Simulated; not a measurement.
# Run report: BeCo, single-point calculation (part 1 of 2)

System: BeCo (2 atoms in the cell).
Method: DFT, LDA, PAW with the program's default frozen-core files, scalar-relativistic, spin-polarised.

The structure derives from an entry of the Crystallography Open Database. It belongs to a series of runs on one base structure; here: stretched by +10 % along [0.0, 0.0, 1.0] at fixed volume; collinear moments without spin-orbit coupling, PAW files.

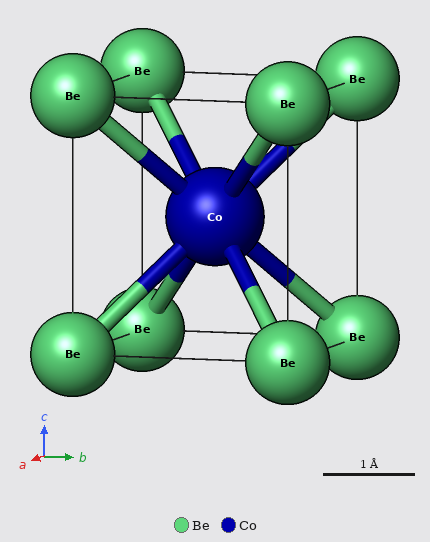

Figure 1. The structure (ball-and-stick view of the cell of the calculation, seen slightly off an axis).

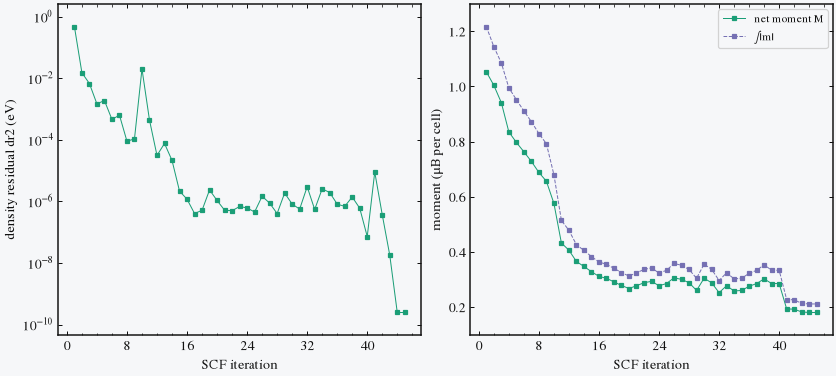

Figure 2. Convergence of the self-consistent field: density residual dr2 and magnetic moment against the SCF iteration. The residual saws up and down around 8 × 10⁻⁷ from about step 15 to 39 before it settles. The net moment goes from 1.1 to 0.2 μB per cell.

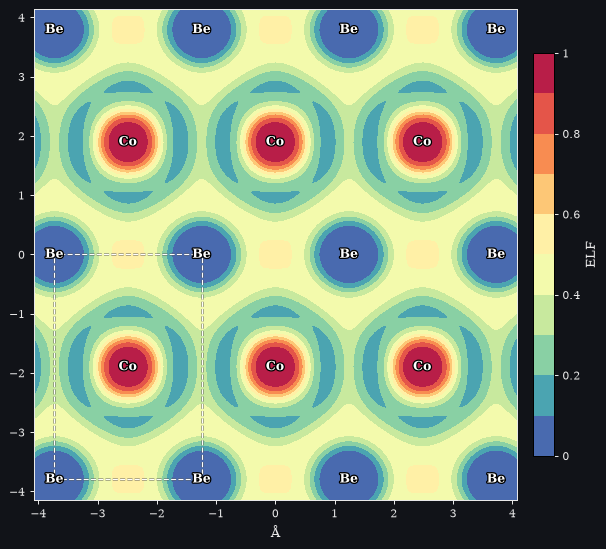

Figure 3. Electron localisation function on the (101̄) plane of the conventional cell. Atoms in the plane: Be and Co. Be–Co (2.27 Å): the ELF is about 0.30 at the midpoint; no shared electron pair. Co–Co (2.48 Å): the ELF is about 0.30 at the midpoint (no shared electron pair). The strong features right at Co lie inside the PAW spheres (semicore, d or f shells) and say nothing about bonding. In a PAW calculation such maps are meaningful between the atoms, not at the nuclei.

The input that produced these results follows, with the program's output.

### Input
```yaml
crystal:
  lattice:
    - [2.4847235075, 0.0, 0.0]
    - [0.0, 2.4847235075, 0.0]
    - [0.0, 0.0, 2.8666]
  atoms:
    - { symbol: Be, position: [0.0, 0.0, 0.0] }
    - { symbol: Co, position: [0.5, 0.5, 0.5], spin: 2.0 }
magnetization:
  spin_polarized: true
kpoints:
  mp_grid: { grid: [10, 10, 9] }
scf:
  occupations: { method: fermi_dirac, width: 0.025 }
  lower_state_search: "off"
hamiltonian:
  xc: lda
  pseudopotentials: { kind: paw }
output:
  forces: true
  stress: true
  eigenvalues: true
  write_density: true
  write_potential: true
  elf: true
  volumetric_format: npy
```

Launched with:
```bash
dft run input.yaml --threads 3 --pin off --max-ram 6144MiB --backend cpu --events-out ev --progress --plain --runs-dir out
```

### What the program printed
```
Engine: dft, aarch64-unknown-linux-gnu
Pseudopotentials: kind: paw
Pseudopotential: Be, paw, valence charge 2, recommended cutoff 420 eV (normal), Be.paw
Pseudopotential: Co, paw, valence charge 17, recommended cutoff 420 eV (normal), Co.paw
Functional definition: SPW92
  exchange = slater_x
  correlation = pw_c
Crystal: 2 atoms, lattice volume = 17.698 Å³
Basis set: ecut = 420 eV, 361 PW (Γ)
Bands: 15, of which v1, the nominal top of the filled ones, is band 10 counted from 1 (9 counted from 0)
Symmetry: 16 space group operations
Space group: P4/mmm (ITA 123), of the structure as read, at distance tolerance 2.6e-5 Å
Magnetic group: BNS 123.339 (UNI 999), of the structure as read, at distance tolerance 2.6e-5 Å
k-points: 105 of 900
Non-local potential: Be, projectors of the file, l = 0: 2, l = 1: 2, l = 2: 1
Non-local potential: Co, projectors of the file, l = 0: 3, l = 1: 2, l = 2: 3, l = 3: 1
PAW form: soft (Blöchl's): semilocal exchange-correlation on the pseudo side does not see the compensation charge
PAW frozen core: Be, regenerated for the run's functional, and the local potential with it (the file was generated under x = pbe(κ = 0.804, μ = 0.2195149727645171), c = pbe(β = 0.06672455060314922))
PAW frozen core: Co, regenerated for the run's functional, and the local potential with it (the file was generated under x = pbe(κ = 0.804, μ = 0.2195149727645171), c = pbe(β = 0.06672455060314922))
PAW one-centre angular grid: Be, 110 points (default); XC on 64 Gauss nodes
PAW one-centre angular grid: Co, 590 points (default); XC on 64 Gauss nodes
Initial density: superposition of atomic densities (chi_scale 0.1, normalization cell)
Starting moments: Σ|m| = 2 μB on 1 of 2 sites
Initial wavefunctions: pseudopotential atomic-orbital guess
Functional: x = slater, c = lda
iter 1 solved again at ethr=2.50e-3 eV; its pass at ethr=3.10e-3 eV (dr2=4.74e-1 eV) is discarded
```

Time and hardware: the run behind this (2 atoms in its input) took 17 s on 3 threads of Arm Neoverse V1, with a peak memory of 0.41 GiB. The host was shared, and the program was a development build.
